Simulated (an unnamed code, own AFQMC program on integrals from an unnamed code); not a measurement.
# GeO (singlet): AFQMC on the coupled-cluster ladder at distance Ge1–O2 = 1.623 Å, cc-pVDZ

How near does AFQMC come to the top of the ladder for GeO (singlet)?

Method: cc-pVDZ, frozen cores; program: unnamed code, Gaussian basis, and an in-house AFQMC program on its integrals; all values are calculated.

Plan: PBE (unrestricted); r2SCAN (unrestricted); PBE0 (unrestricted); B3LYP (unrestricted); wB97M-V (unrestricted); B2PLYP (unrestricted); CCSD(T) on RHF; CCSDT(Q) on RHF; Phaseless AFQMC, CISD trial on RHF; Phaseless AFQMC, single-determinant trial on RHF; Free-projection AFQMC, CISD trial on RHF; Phaseless AFQMC, first-order trial on RHF; Phaseless AFQMC, CID trial on RHF; UHF.

3 further runs of the same task are left out: 3 that didn't finish.

### Step 1. What is computed

The geometry derives from a PBE0/def2-TZVP stationary point (not a proven minimum). One bond is set to the value named and the two fragments are kept rigid. No spin-orbit coupling is included. The filled d shell of Ge may be among the frozen orbitals whatever the setting's name suggests; the logs give the count.

2 atoms, charge 0, spin multiplicity 1.

Atoms are counted from 1 here; the program's logs count them from 0.

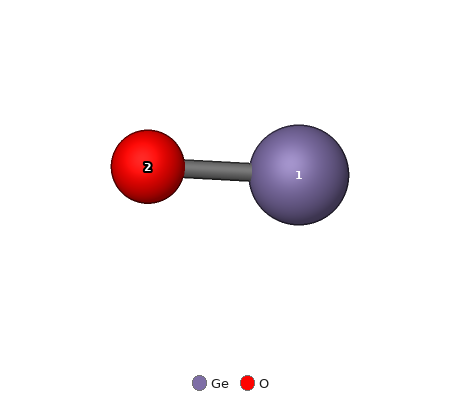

The structure; germanium purple, oxygen red; atoms are numbered from 1 in the order of the file.

### Step 2. PBE (unrestricted)

Input file in.yaml:

```yaml
crystal:
  periodic: [false, false, false]
  atoms:
    - {symbol: Ge, position_ang: [0.000000, 0.000000, 0.000000]}
    - {symbol: O, position_ang: [0.000000, 0.000000, 1.622593]}
basis:
  gaussian: {orbitals: cc-pVDZ}
magnetization: {spin_polarized: true, initial_magnetization: 0}
hamiltonian: {xc: {name: PBE}}
output: {orbitals: {seedname: orbitals}}
```

Launch:

```bash
> dft run in.yaml --threads 1 --pin off --events-out ev --progress --plain --max-ram 1382MiB
```

The log of the run:

```text
Functional definition: PBE
  name "PBE"
  cite "Perdew, Burke & Ernzerhof, Phys. Rev. Lett. 77, 3865 (1996) doi:10.1103/PhysRevLett.77.3865"
  parent pbe
  parameter kappa = 0.804
  parameter beta = 0.06672455060314922
  exchange = pbe_x(kappa = kappa, mu = beta*pi^2/3)
  correlation = pbe_c(beta = beta)
461 factors; integrals over basis functions are off by at most 5.3e-4 eV
mean field evaluation 1: about -58543.1823 eV, gradient 5.0e1 eV
mean field evaluation 2: about -58387.4856 eV, gradient 1.3e2 eV
mean field evaluation 4: about -58553.1924 eV, gradient 1.1e1 eV
mean field evaluation 8: about -58553.8397 eV, gradient 1.1e-1 eV
mean field evaluation 16: about -58553.8394 eV, gradient 8.1e-6 eV
mean field -58553.83935246 eV, -2151.8139069852 hartree, gradient 8.1e-6 eV, S^2 0.000000; 0 other end points of the search recorded, 0 dependent functions left out
reference -58553.83937444 eV, -2151.8139077927 hartree; 20, 20 occupied and 21, 21 virtual orbitals, 461 factors
Total energy: -58553.83937444 eV, -2151.8139077927 hartree
```

It took 0.42 s on 1 thread of AMD EPYC 9R45 (Zen 5), shared host.

From the report: ⟨S²⟩ of the determinant 0.000 (pure singlet: 0.00).

### Step 3. r2SCAN (unrestricted)

in.yaml: that of step 2 with these lines changed.

```diff
@@ -8,3 +8,2 @@
 magnetization: {spin_polarized: true, initial_magnetization: 0}
-hamiltonian: {xc: {name: PBE}}
-output: {orbitals: {seedname: orbitals}}
+hamiltonian: {xc: {name: r2SCAN}}
```

Same command.

The log of the run:

```text
Functional definition: r2SCAN
  name "r2SCAN"
  cite "Furness, Kaplan, Ning, Perdew & Sun, J. Phys. Chem. Lett. 11, 8208 (2020) doi:10.1021/acs.jpclett.0c02405"
  cite "Furness, Kaplan, Ning, Perdew & Sun, J. Phys. Chem. Lett. 11, 9248 (2020) doi:10.1021/acs.jpclett.0c03077"
  parent r2scan
  parameter k0 = 0.174
  parameter k1 = 0.065
  parameter a1 = 4.9479
  exchange = r2scan_x(k0 = k0, k1 = k1, a1 = a1)
  correlation = r2scan_c
461 factors; integrals over basis functions are off by at most 5.3e-4 eV
mean field evaluation 1: about -58553.5146 eV, gradient 4.7e1 eV
mean field evaluation 2: about -58415.9823 eV, gradient 1.3e2 eV
mean field evaluation 4: about -58562.7061 eV, gradient 6.3e0 eV
mean field evaluation 8: about -58562.9470 eV, gradient 3.3e-1 eV
mean field -58562.94754618 eV, -2152.1486269305 hartree, gradient 6.2e-6 eV, S^2 0.000000; 0 other end points of the search recorded, 0 dependent functions left out
reference -58562.94755386 eV, -2152.1486272128 hartree; 20, 20 occupied and 21, 21 virtual orbitals, 461 factors
Total energy: -58562.94755386 eV, -2152.1486272128 hartree
```

Wall time 0.81 s (1 thread of AMD EPYC 9R45 (Zen 5), shared host).

From the report: ⟨S²⟩ of the determinant 0.000 (pure singlet: 0.00).

### Step 4. PBE0 (unrestricted)

in.yaml: that of step 3 with these lines changed.

```diff
@@ -8,2 +8,3 @@
 magnetization: {spin_polarized: true, initial_magnetization: 0}
-hamiltonian: {xc: {name: r2SCAN}}
+hamiltonian: {xc: {name: PBE0}}
+output: {orbitals: {seedname: orbitals}}
```

Launched as before.

The log of the run:

```text
Functional definition: PBE0
  name "PBE0"
  cite "Adamo & Barone, J. Chem. Phys. 110, 6158 (1999) doi:10.1063/1.478522"
  cite "Perdew, Burke & Ernzerhof, Phys. Rev. Lett. 77, 3865 (1996) doi:10.1103/PhysRevLett.77.3865"
  parent pbe
  parameter a = 0.25
  parameter kappa = 0.804
  parameter beta = 0.06672455060314922
  exchange = (1 - a)*pbe_x(kappa = kappa, mu = beta*pi^2/3) + a*exact_x
  correlation = pbe_c(beta = beta)
461 factors; integrals over basis functions are off by at most 5.3e-4 eV
mean field evaluation 1: about -58546.1834 eV, gradient 4.5e1 eV
mean field evaluation 2: about -58439.2994 eV, gradient 1.3e2 eV
mean field evaluation 4: about -58554.8256 eV, gradient 1.5e0 eV
mean field evaluation 8: about -58554.8559 eV, gradient 1.9e-1 eV
mean field evaluation 16: about -58554.8560 eV, gradient 6.1e-5 eV
mean field -58554.85602784 eV, -2151.8512691163 hartree, gradient 6.1e-5 eV, S^2 0.000000; 0 other end points of the search recorded, 0 dependent functions left out
reference -58554.85604469 eV, -2151.8512697354 hartree; 20, 20 occupied and 21, 21 virtual orbitals, 461 factors
Total energy: -58554.85604469 eV, -2151.8512697354 hartree
```

It took 0.51 s on 1 thread of AMD EPYC 9R45 (Zen 5), shared host.

From the report: ⟨S²⟩ of the determinant 0.000 (pure singlet: 0.00).

### Step 5. B3LYP (unrestricted)

in.yaml: that of step 4 with these lines changed.

```diff
@@ -8,3 +8,2 @@
 magnetization: {spin_polarized: true, initial_magnetization: 0}
-hamiltonian: {xc: {name: PBE0}}
-output: {orbitals: {seedname: orbitals}}
+hamiltonian: {xc: {name: B3LYP}}
```

Launched as before.

The log of the run (excerpt; [...] marks lines left out):

```text
Functional definition: B3LYP
  name "B3LYP"
  cite "Stephens, Devlin, Chabalowski & Frisch, J. Phys. Chem. 98, 11623 (1994) doi:10.1021/j100096a001"
  cite "Becke, Phys. Rev. A 38, 3098 (1988) doi:10.1103/PhysRevA.38.3098"
  cite "Lee, Yang & Parr, Phys. Rev. B 37, 785 (1988) doi:10.1103/PhysRevB.37.785"
  cite "Vosko, Wilk & Nusair, Can. J. Phys. 58, 1200 (1980) doi:10.1139/p80-159"
[...]
461 factors; integrals over basis functions are off by at most 5.3e-4 eV
[...]
mean field -58565.53793648 eV, -2152.2438220181 hartree, gradient 3.4e-5 eV, S^2 0.000000; 0 other end points of the search recorded, 0 dependent functions left out
reference -58565.53808639 eV, -2152.2438275273 hartree; 20, 20 occupied and 21, 21 virtual orbitals, 461 factors
Total energy: -58565.53808639 eV, -2152.2438275273 hartree
```

Wall time 0.51 s (1 thread of AMD EPYC 9R45 (Zen 5), shared host).

From the report: ⟨S²⟩ of the determinant 0.000 (pure singlet: 0.00).

### Step 6. wB97M-V (unrestricted)

in.yaml: that of step 5 with these lines changed.

```diff
@@ -8,2 +8,3 @@
 magnetization: {spin_polarized: true, initial_magnetization: 0}
-hamiltonian: {xc: {name: B3LYP}}
+hamiltonian: {xc: {name: wB97M-V}}
+output: {orbitals: {seedname: orbitals}}
```

Launched as before.

The log of the run (excerpt; [...] marks lines left out):

```text
Functional definition: wB97M-V
  name "wB97M-V"
  cite "Mardirossian & Head-Gordon, J. Chem. Phys. 144, 214110 (2016) doi:10.1063/1.4952647"
  cite "Becke, J. Chem. Phys. 107, 8554 (1997) doi:10.1063/1.475007"
  cite "Vydrov & Van Voorhis, J. Chem. Phys. 133, 244103 (2010) doi:10.1063/1.3521275"
  # Of w^i u^j: cxij and so on, Table III.
[...]
  gx(w, u) = 1 - cx + cx01*u + cx10*w
  gss(w, u) = css00 + css04*u^4 + css10*w + css20*w^2 + css43*w^4*u^3
  gos(w, u) = cos00 + cos10*w + (cos20 + cos21*u)*w^2 + (cos60 + cos61*u)*w^6
[...]
      + integral(e_c_pw_mod_opposite_spin*gos(b97_w_opposite, b97_u_opposite)) + vv10(b, c)
461 factors; integrals over basis functions are off by at most 5.3e-4 eV
107 factors; integrals over basis functions are off by at most 3.9e-6 eV
[...]
mean field -58560.74141166 eV, -2152.0675529825 hartree, gradient 1.0e-5 eV, S^2 0.000000; 0 other end points of the search recorded, 0 dependent functions left out
reference -58560.74143863 eV, -2152.0675539733 hartree; 20, 20 occupied and 21, 21 virtual orbitals, 461 factors
Total energy: -58560.74143863 eV, -2152.0675539733 hartree
```

Run time: 1.6 s. Hardware: 1 thread of AMD EPYC 9R45 (Zen 5), shared host.

From the report: ⟨S²⟩ of the determinant 0.000 (pure singlet: 0.00).

### Step 7. B2PLYP (unrestricted)

in.yaml: that of step 6 with these lines changed.

```diff
@@ -8,3 +8,3 @@
 magnetization: {spin_polarized: true, initial_magnetization: 0}
-hamiltonian: {xc: {name: wB97M-V}}
-output: {orbitals: {seedname: orbitals}}
+hamiltonian: {xc: {name: B2PLYP}}
+correlation: {electrons: outside_noble_gas}
```

The command is unchanged.

The log of the run (excerpt; [...] marks lines left out):

```text
Functional definition: B2PLYP
  name "B2PLYP"
  cite "Grimme, J. Chem. Phys. 124, 034108 (2006) doi:10.1063/1.2148954"
  cite "Becke, Phys. Rev. A 38, 3098 (1988) doi:10.1103/PhysRevA.38.3098"
  cite "Lee, Yang & Parr, Phys. Rev. B 37, 785 (1988) doi:10.1103/PhysRevB.37.785"
[...]
461 factors; integrals over basis functions are off by at most 5.3e-4 eV
[...]
mean field -58548.83930258 eV, -2151.6301585411 hartree, gradient 1.3e-6 eV, S^2 0.000000; 4 other end points of the search recorded, 0 dependent functions left out
15 core orbitals not correlated: weight in the atoms' cores, before any rotation towards them, 0.982 or more for the frozen orbitals, at most 0.016 for the correlated occupied ones
reference -58548.83939877 eV, -2151.6301620761 hartree; 5, 5 occupied and 21, 21 virtual orbitals, 461 factors
second order -10.12105970 eV of doubles, -0.00000000 eV of singles
Total energy: -58551.57208489 eV, -2151.7305864387 hartree
```

Wall time 1.2 s (1 thread of AMD EPYC 9R45 (Zen 5), shared host).

From the report: ⟨S²⟩ of the determinant 0.000 (pure singlet: 0.00).

### Step 8. CCSD(T) on RHF

Input file in.yaml:

```yaml
crystal:
  periodic: [false, false, false]
  atoms:
    - {symbol: Ge, position_ang: [0.000000, 0.000000, 0.000000]}
    - {symbol: O, position_ang: [0.000000, 0.000000, 1.622593]}
basis:
  gaussian: {orbitals: cc-pVDZ}
magnetization: {spin_polarized: false}
correlation: {method: ccsd_t, electrons: outside_noble_gas, hamiltonian_folder: ham}
```

The command is unchanged.

The log of the run (excerpt; [...] marks lines left out):

```text
Functional definition: HF
  name "HF"
  cite "Fock, Z. Phys. 61, 126 (1930) doi:10.1007/BF01340294"
  parent pbe
[...]
461 factors; integrals over basis functions are off by at most 5.3e-4 eV
[...]
mean field -58509.47691935 eV, -2150.1836176382 hartree, gradient 6.7e-6 eV, S^2 0.000000; 0 other end points of the search recorded, 0 dependent functions left out
15 core orbitals not correlated: weight in the atoms' cores, before any rotation towards them, 0.987 or more for the frozen orbitals, at most 0.012 for the correlated occupied ones
reference -58509.47691935 eV, -2150.1836176382 hartree; 5, 5 occupied and 21, 21 virtual orbitals, 461 factors
second order -7.66951485 eV of doubles, -0.00000000 eV of singles
cycle   1  -7.03429280 eV  change    6.4e-1 eV  update   1.8e-1
[...]
cycle  11  -7.62745194 eV  change   -1.2e-6 eV  update   3.2e-6
perturbative correction -0.37415309 eV, -0.0137498726 hartree
Total energy: -58517.47852439 eV, -2150.4776711997 hartree
```

Run time: 0.3 s. Hardware: 1 thread of AMD EPYC 9R45 (Zen 5), shared host.

From the report: correlation -8.0016 eV; T1 0.037; largest double amplitude 0.08.

This run also writes the integrals to the folder ham.

### Step 9. CCSDT(Q) on RHF

in.yaml: that of step 8 with these lines changed.

```diff
@@ -8,2 +8,2 @@
 magnetization: {spin_polarized: false}
-correlation: {method: ccsd_t, electrons: outside_noble_gas, hamiltonian_folder: ham}
+correlation: {method: ccsdt_q, electrons: outside_noble_gas}
```

Same command.

The log of the run (excerpt; [...] marks lines left out):

```text
Functional definition: HF
  name "HF"
  cite "Fock, Z. Phys. 61, 126 (1930) doi:10.1007/BF01340294"
  parent pbe
[...]
751 factors; integrals over basis functions are off by at most 1.5e-7 eV
[...]
mean field -58509.47706262 eV, -2150.1836229034 hartree, gradient 7.2e-7 eV, S^2 0.000000; 0 other end points of the search recorded, 0 dependent functions left out
15 core orbitals not correlated: weight in the atoms' cores, before any rotation towards them, 0.987 or more for the frozen orbitals, at most 0.012 for the correlated occupied ones
reference -58509.47706262 eV, -2150.1836229034 hartree; 5, 5 occupied and 21, 21 virtual orbitals, 751 factors
second order -7.66951149 eV of doubles, -0.00000000 eV of singles
cycle   1  -7.03429104 eV  change    6.4e-1 eV  update   1.9e-1
[...]
cycle  16  -8.01712152 eV  change   -1.2e-7 eV  update   5.4e-7
perturbative correction -0.05896692 eV, -0.0021669942 hartree
Total energy: -58517.55315106 eV, -2150.4804136794 hartree
```

Wall time 1.2 s (1 thread of AMD EPYC 9R45 (Zen 5), shared host).

From the report: correlation -8.0761 eV; T1 0.036; largest double amplitude 0.10.

### Step 10. Phaseless AFQMC, CISD trial on RHF

It reads the integrals that the CCSD(T) run on this determinant wrote.

Launch:

```bash
> afqmc ham --method phaseless --trial cisd --walkers 160 --populations 1 --least-time 40 --time-step 0.005 --steps-per-block 50 --equilibration-blocks 28 --max-blocks 300 --target-error 0.00038 --factor-cut 1e-05 --seed 6744 --release-times 0.24,0.51,0.99,1.62,2.4 --release-step 0.03 --release-every 4 --taylor-order 6
```

The log of the run:

```text
orbitals 26  electrons 5 5  factors 188 of 461
reference energy -2150.18361764 Eh
CCSD correlation -0.28030372 Eh in 12 cycles, weight of the determinant in the CISD state 0.8649
energy of the start -2150.463921 Eh
 block  time / (1/Eh)  mean weight  energy / Eh
     1     0.250  0.9980  -2150.461161
     2     0.500  0.9996  -2150.464966
     3     0.750  0.9992  -2150.465701
     4     1.000  1.0010  -2150.474919
     5     1.250  0.9991  -2150.483222
     6     1.500  1.0008  -2150.475299
     7     1.750  1.0002  -2150.475843
     8     2.000  0.9997  -2150.478249
     9     2.250  1.0005  -2150.475702
    10     2.500  0.9999  -2150.475334
    17     4.250  1.0000  -2150.475380
    25     6.250  1.0002  -2150.478958
    33     8.250  1.0008  -2150.474696
    41    10.250  0.9984  -2150.478593
    49    12.250  0.9995  -2150.472029
    57    14.250  1.0005  -2150.478509
    65    16.250  0.9989  -2150.485297
    73    18.250  1.0002  -2150.478340
    81    20.250  0.9995  -2150.476365
    89    22.250  0.9975  -2150.474489
    97    24.250  0.9996  -2150.472221
   105    26.250  1.0002  -2150.490041
   113    28.250  0.9981  -2150.485788
   121    30.250  0.9988  -2150.471056
   129    32.250  0.9997  -2150.475923
   137    34.250  0.9998  -2150.473416
   145    36.250  0.9993  -2150.478413
   153    38.250  0.9992  -2150.477500
   161    40.250  1.0014  -2150.470378
   169    42.250  1.0002  -2150.474932
   177    44.250  0.9982  -2150.476201
   185    46.250  1.0004  -2150.482745
   193    48.250  1.0013  -2150.492255
   201    50.250  0.9995  -2150.492465
   209    52.250  1.0001  -2150.495471
   217    54.250  0.9998  -2150.471128
   225    56.250  0.9985  -2150.478757
   233    58.250  0.9997  -2150.468860
   241    60.250  1.0016  -2150.475437
   249    62.250  0.9997  -2150.472538
   257    64.250  1.0012  -2150.472542
   265    66.250  1.0010  -2150.488493
   273    68.250  1.0001  -2150.474822
   281    70.250  1.0020  -2150.533362
   289    72.250  1.0001  -2150.466843
   297    74.250  0.9999  -2150.481481
   305    76.250  0.9984  -2150.476722
   313    78.250  1.0013  -2150.472148
   321    80.250  1.0004  -2150.477713
blocks merged  error / Eh  count
     1  0.000441  300
     2  0.000526  150
     4  0.000614  75
     8  0.000699  37
    16  0.000809  18
    32  0.000532  9
released: time / (1/Eh)  energy / Eh  error  mean overlap
  0.24  -2150.477335  0.000713  1.0068
  0.51  -2150.477888  0.000539  1.0014
  0.99  -2150.478742  0.000603  1.0003
  1.62  -2150.479315  0.000600  0.9918
  2.40  -2150.479621  0.000943  0.9993
energy -2150.477412 +/- 0.000809 Eh
```

Energy -58517.4715 ± 0.0220 eV. Caveats: constraint bias not in the error; error above the target.

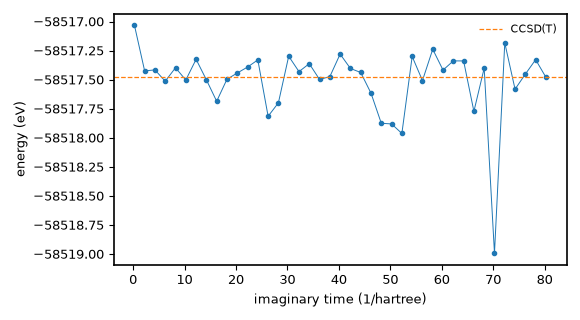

Block energies along the walk.

### Step 11. Phaseless AFQMC, single-determinant trial on RHF

It reads the integrals that the CCSD(T) run on this determinant wrote.

Launch:

```bash
> afqmc ham --method phaseless --trial hf --walkers 320 --populations 1 --least-time 40 --time-step 0.005 --steps-per-block 20 --equilibration-blocks 112 --max-blocks 600 --target-error 0.00114 --factor-cut 1e-05 --seed 8613 --taylor-order 6
```

The log of the run:

```text
orbitals 26  electrons 5 5  factors 188 of 461
reference energy -2150.18361764 Eh
CCSD correlation -0.28030372 Eh in 12 cycles, weight of the determinant in the CISD state 0.8649
energy of the start -2150.183618 Eh
 block  time / (1/Eh)  mean weight  energy / Eh
     1     0.100  1.0020  -2150.256390
     2     0.200  1.0009  -2150.310174
     3     0.300  1.0018  -2150.342554
     4     0.400  1.0002  -2150.361835
     5     0.500  1.0001  -2150.379259
     6     0.600  1.0012  -2150.382411
     7     0.700  1.0012  -2150.403137
     8     0.800  1.0001  -2150.412019
     9     0.900  1.0003  -2150.418448
    10     1.000  0.9999  -2150.456168
    18     1.800  0.9993  -2150.429404
    35     3.500  1.0006  -2150.451926
    52     5.200  0.9990  -2150.494307
    69     6.900  1.0009  -2150.481208
    86     8.600  0.9986  -2150.480617
   103    10.300  1.0006  -2150.501897
   120    12.000  1.0013  -2150.481988
   137    13.700  0.9998  -2150.491761
   154    15.400  1.0000  -2150.472429
   171    17.100  1.0015  -2150.513353
   188    18.800  0.9990  -2150.456212
   205    20.500  0.9992  -2150.471125
   222    22.200  1.0016  -2150.506394
   239    23.900  0.9982  -2150.507855
   256    25.600  0.9995  -2150.484028
   273    27.300  1.0001  -2150.486624
   290    29.000  0.9989  -2150.431230
   307    30.700  0.9981  -2150.482010
   324    32.400  1.0013  -2150.472077
   341    34.100  0.9998  -2150.467071
   358    35.800  1.0003  -2150.532977
   375    37.500  0.9992  -2150.505288
   392    39.200  1.0007  -2150.492820
   409    40.900  0.9993  -2150.488680
   426    42.600  1.0008  -2150.451474
   443    44.300  0.9995  -2150.456625
   460    46.000  1.0016  -2150.514379
   477    47.700  1.0005  -2150.483730
   494    49.400  1.0010  -2150.448477
   511    51.100  1.0005  -2150.453824
   528    52.800  1.0001  -2150.487026
   545    54.500  0.9985  -2150.477009
   562    56.200  1.0002  -2150.464522
   579    57.900  1.0003  -2150.446384
   596    59.600  1.0002  -2150.470478
   613    61.300  1.0002  -2150.477811
   630    63.000  0.9983  -2150.460783
   647    64.700  0.9989  -2150.495962
   664    66.400  1.0005  -2150.497581
   681    68.100  0.9996  -2150.492340
   698    69.800  1.0014  -2150.482611
blocks merged  error / Eh  count
     1  0.001065  600
     2  0.001430  300
     4  0.001848  150
     8  0.002296  75
    16  0.002741  37
    32  0.002973  18
    64  0.003537  9
energy -2150.482980 +/- 0.002973 Eh
```

Energy -58517.6230 ± 0.0809 eV. Caveats: constraint bias not in the error; error above the target.

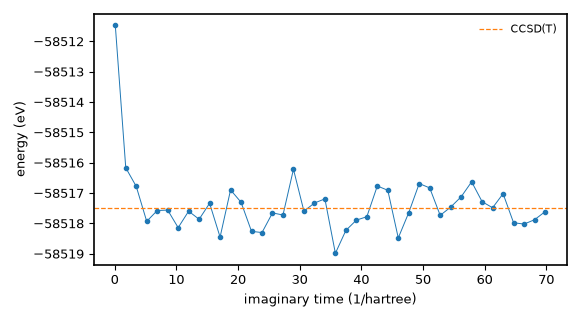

Block energies along the walk.

### Step 12. Free-projection AFQMC, CISD trial on RHF

It reads the integrals that the CCSD(T) run on this determinant wrote.

Launch:

```bash
> afqmc ham --method free --trial cisd --walkers 160 --time-step 0.03 --max-blocks 80 --target-error 0.00038 --factor-cut 1e-05 --seed 3560 --times 0,0.21,0.42,0.81,1.2,1.8,2.4,3 --taylor-order 8
```

The log of the run:

```text
orbitals 26  electrons 5 5  factors 188 of 461
reference energy -2150.18361764 Eh
CCSD correlation -0.28030372 Eh in 12 cycles, weight of the determinant in the CISD state 0.8649
repeat  energy at the last time / Eh  error
    10  -2150.477137  0.002836
    20  -2150.479197  0.001936
    30  -2150.478613  0.001497
    40  -2150.477700  0.001149
    50  -2150.477793  0.000983
    60  -2150.477892  0.000847
    70  -2150.477924  0.000775
    80  -2150.477578  0.000733
time / (1/Eh)  energy / Eh  error  mean overlap
  0.00  -2150.463589  0.000527  1.1551
  0.21  -2150.470478  0.000434  1.1524
  0.42  -2150.473172  0.000344  1.1538
  0.81  -2150.476913  0.000437  1.1480
  1.20  -2150.477825  0.000411  1.1439
  1.80  -2150.478559  0.000595  1.1538
  2.40  -2150.478087  0.000663  1.1716
  3.00  -2150.477578  0.000733  1.1955
energy -2150.477578 +/- 0.000733 Eh
```

Energy -58517.4760 ± 0.0200 eV. Caveats: remainder of the start not in the error; error above the target.

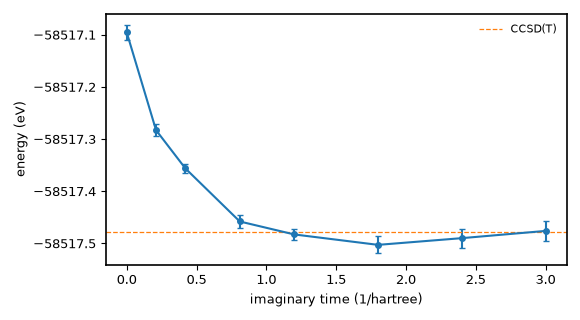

Energy against projection time, with error bars.

(Part 1 of 2 ends here.)
